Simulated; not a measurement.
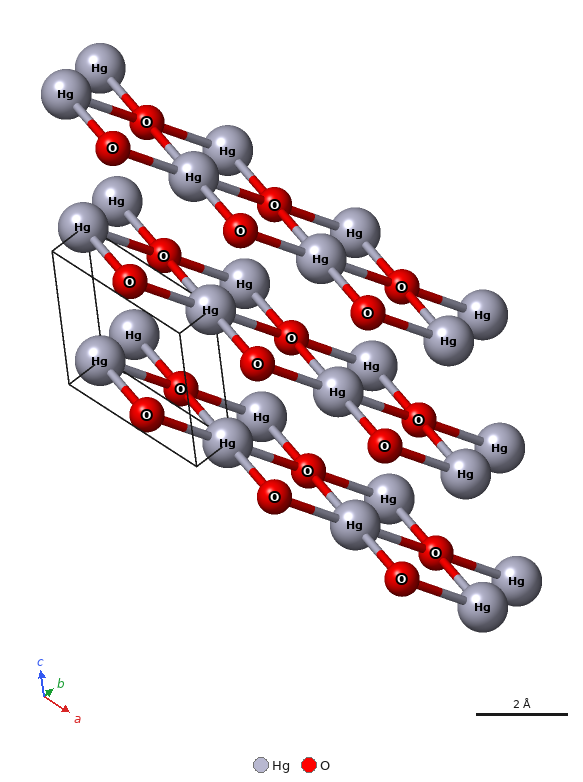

Figure 1. The structure (ball-and-stick view of the reduced cell, repeated 3 × 2 × 2, seen slightly off an axis). An atom can appear more than once, as a periodic image.

Single-point calculation of HgO

System: HgO (2 atoms in the cell).
Method: DFT, PBE, plane waves, PAW, no spin polarisation.

The structure derives from an entry of the Crystallography Open Database.

### Input
```yaml
crystal:
  lattice:
    - [-1.689619640353, 2.822743826571, 1.690838862167]
    - [1.689619640353, -2.822743826571, 1.690838862167]
    - [1.689619640353, 2.822743826571, -1.690838862167]
  atoms:
    - { symbol: Hg, position: [0.08500103879776, 0.08500103879776, 7.263269287404e-34] }
    - { symbol: O, position: [0.5849989612022, 0.08499896120224, 0.5] }
basis:
  ecutwfc: 420
  ecutrho_ratio: 4
kpoints:
  mp_grid: { grid: [10, 10, 10] }
hamiltonian:
  xc: pbe
scf:
  occupations: { method: gaussian, width: 0.05 }
  n_extra_bands: 8
output:
  forces: true
  stress: true
```

Command:
```bash
dft run input.yaml --threads 4 --pin off --max-ram 8192MiB --backend cpu --events-out ev --progress --plain --runs-dir out
```

### The program's output
```
Warning: the atoms were moved onto the symmetric positions of the space group found under crystal.symmetry.tolerance 1.0e-5 (fractional; no operation is sought that the atoms, as they stand in a round, miss by more than twice it, and no atom is moved by as much as it), and the run uses the moved positions. Before a round's move an operation carried an atom to 7.03e-6 Å from where it should land, the largest such distance. Atom 0 (counting from 0) moved farthest, by 3.51e-6 Å; the longest move in fractions of the cell, of whichever atom, is 0.14 of the tolerance, in 1 round. To run the atoms as typed, lower crystal.symmetry.tolerance until the operations that they miss are no longer found, or set crystal.symmetry.detect: false (a key that needs symmetry detection or time reversal refuses this as the deck is read). The positions used, in the order of the run's atom list: position: [0.08499999999997998, 0.08499999999999999, 7.263269287404e-34]; position: [0.58499999999998, 0.08499999999999999, 0.5];
scf.n_extra_bands = 8 over 13 filled bands (N_el = 26.0): the run solves 21 bands
Engine: dft, aarch64-unknown-linux-gnu
Pseudopotentials: kind: paw
Pseudopotential: Hg, paw, valence charge 20, recommended cutoff 420 eV (normal), Hg.paw
Pseudopotential: O, paw, valence charge 6, recommended cutoff 420 eV (normal), O.paw
Functional definition: PBE
  parameter kappa = 0.804
  parameter beta = 0.06672455060314922
  exchange = pbe_x(kappa = kappa, mu = beta*pi^2/3)
  correlation = pbe_c(beta = beta)
Crystal: 2 atoms, lattice volume = 32.257 Å³
Basis set: ecut = 420 eV, 621 PW (Γ), exchange–correlation on 50×50×50 points (8 copies of the dense FFT grid, shifted against one another)
Bands: 21, of which v1, the nominal top of the filled ones, is band 13 counted from 1 (12 counted from 0)
Symmetry: 8 space group operations
Space group: Immm (ITA 71), of the structure as read, at distance tolerance 3.2e-5 Å
k-points: 171 of 1000
Non-local potential: Hg, projectors of the file, l = 0: 3, l = 1: 2, l = 2: 2, l = 3: 1
Non-local potential: O, projectors of the file, l = 0: 2, l = 1: 2, l = 2: 1
PAW form: soft (Blöchl's): semilocal exchange-correlation on the pseudo side does not see the compensation charge
PAW one-centre angular grid: Hg, 590 points (default); XC on 64 Gauss nodes
PAW one-centre angular grid: O, 110 points (default); XC on 64 Gauss nodes
Initial density: superposition of atomic densities (neutral atoms: chi_scale 0, normalization atom), corrected by the library's trained network
Initial wavefunctions: pseudopotential atomic-orbital guess
Functional: x = pbe(κ = 0.804, μ = 0.2195149727645171), c = pbe(β = 0.06672455060314922)
SCF iter   1: F=—  HF=-14378.619469 eV  |F-HF|=—  |Δ(HF+E_count)|=         —  Δρ=2.95e-3  dr2=1.23e-3  ethr=1.77e-3  ⟨swp⟩=5.6  Hψ=15797  notcnv=0  defer=81
preconditioner: auto → Kerker (q_TF=auto, 2.632 Å⁻¹)  [metal: Δε(μ)=0.013 eV  Ē_g=18.633 eV  σ=0.050 eV  W_gap=0.14  n_scr=14 (ndim 8)  ℏωp=27.7 eV  f_vac=0.020  D(μ)=0.58/eV (n_scr^D=0)]
SCF iter   2: F=—  HF=-14378.620164 eV  |F-HF|=—  |Δ(HF+E_count)|=   6.95e-4  Δρ=1.55e-3  dr2=3.67e-4  ethr=4.71e-6  ⟨swp⟩=2.6  Hψ=6420  notcnv=0  defer=344
SCF iter   3: F=—  HF=-14378.620241 eV  |F-HF|=—  |Δ(HF+E_count)|=   7.64e-5  Δρ=6.32e-4  dr2=1.16e-4  ethr=1.41e-6  ⟨swp⟩=2.0  Hψ=4539  notcnv=0  defer=344
SCF iter   4: F=—  HF=-14378.620234 eV  |F-HF|=—  |Δ(HF+E_count)|=   6.64e-6  Δρ=1.67e-4  dr2=9.78e-6  ethr=4.44e-7  ⟨swp⟩=2.0  Hψ=3439  notcnv=0  defer=344
SCF iter   5: F=—  HF=-14378.620244 eV  |F-HF|=—  |Δ(HF+E_count)|=   9.40e-6  Δρ=6.45e-5  dr2=1.21e-6  ethr=3.76e-8  ⟨swp⟩=2.0  Hψ=4026  notcnv=0  defer=344
SCF iter   6: F=-14378.620244 eV  HF=-14378.620244 eV  |F-HF|=4.07e-8  |Δ(HF+E_count)|=   6.81e-7  Δρ=1.14e-5  dr2=2.65e-8  ethr=3.85e-10  ⟨swp⟩=3.0  Hψ=12114  notcnv=0
SCF 1 converged in 6 iterations: F = -14378.620244 eV  dr2 = 2.65e-8
  greatest PAW one-centre occupation: 1.000 electrons in one spin orbital (limit 2), on the Hg atom at site 0 (counted from 0), in its partial waves of l = 0
```

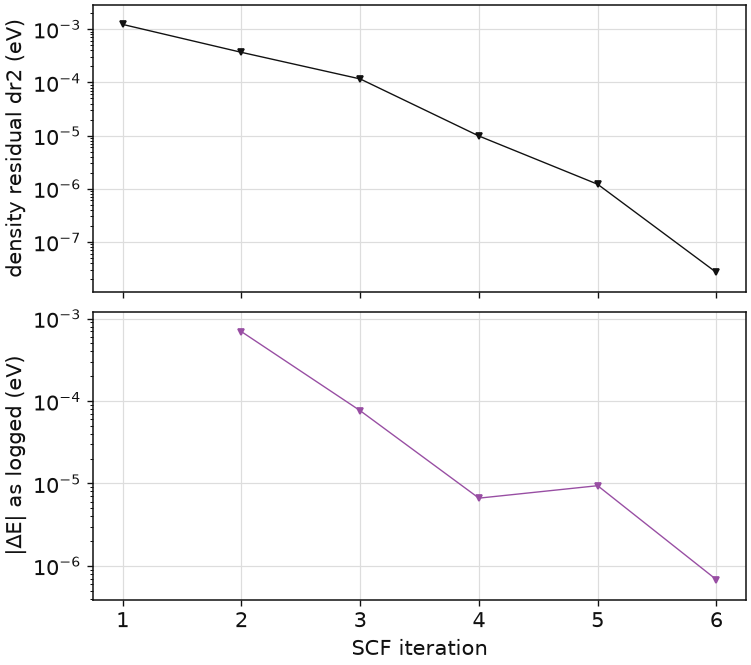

Figure 2. Convergence of the self-consistent field: density residual dr2 and size of the energy change against the SCF iteration. The residual falls at every step.

```
SCF converged after 6 iterations
Free energy (F): -14378.620244 eV
Harris-Foulkes:  -14378.620244 eV  (|F-HF|=4.07e-8)
Internal energy: -14378.619511 eV  (E = F + TS)
E sigma→0 (E₀):  -14378.619878 eV
Entropy (-TS):   -0.000733 eV (-0.367 meV/atom)
Fermi energy:    11.158068 eV
--- Per-component energies (eV) ---
  E_band       = -412.292909
  E_kinetic    = 772.588289
  E_local      = -2880.223783  (includes V_loc(G=0)·N_el)
  E_nonlocal   = 123.450349
  E_hartree    = 1199.988263
  E_xc         = -291.587178
  E_vxc        = -352.960145  (∫ρ·V_xc dr)
  E_paw        = -10101.721790  (= ΣΔE_a)
  E_vpaw       = -475.127814  (= ΣTr[D̂ρ^β])
  E_aug_tail   = 0.003252  (compensation charges beyond the density's cutoff)
  E_ewald      = -3201.116912
  E_smearing   = -0.000733  (= −TS)
  E_closure    = -0.000000  (closes the sum)
  Σ components = -14378.620244   (vs F -14378.620244, Δ=0.00e0)
--- Forces (eV/Å), atoms counted from 1 ---
  atom   1  Hg     0.00000000     0.00000000     0.00000000
  atom   2  O      0.00000000     0.00000000     0.00000000
  max |Σ_I F_I| component: 1.03e-25 eV/Å
--- Stress (GPa, compression-positive) ---
       -4.190327       0.000000       0.000000
        0.000000      -4.203019       0.000000
        0.000000       0.000000      -4.233616
  P = ⅓ Tr σ = -4.2090 GPa (-42.090 kbar)
```

### Key numbers

- outcome: converged
- space group (tolerance 0.01 Å): I4/mmm (139)
- electrons treated: 26
- free energy: −14378.6202 eV
- Fermi energy: 11.158 eV
- pressure: −4.21 GPa
- largest force (length of the vector): under 0.001 eV/Å
- hardware: 4 threads of Arm Neoverse V1, 24 GiB of memory available, shared host
- wall time: 1.4 s (CPU time 4.8 s)
- peak memory: 0.38 GiB

### Notes

Settings chosen away from the usual ones: scf.n_extra_bands = 8. The program warns: the structure was made exactly symmetric. Spin–orbit coupling is left out, which matters for Hg.
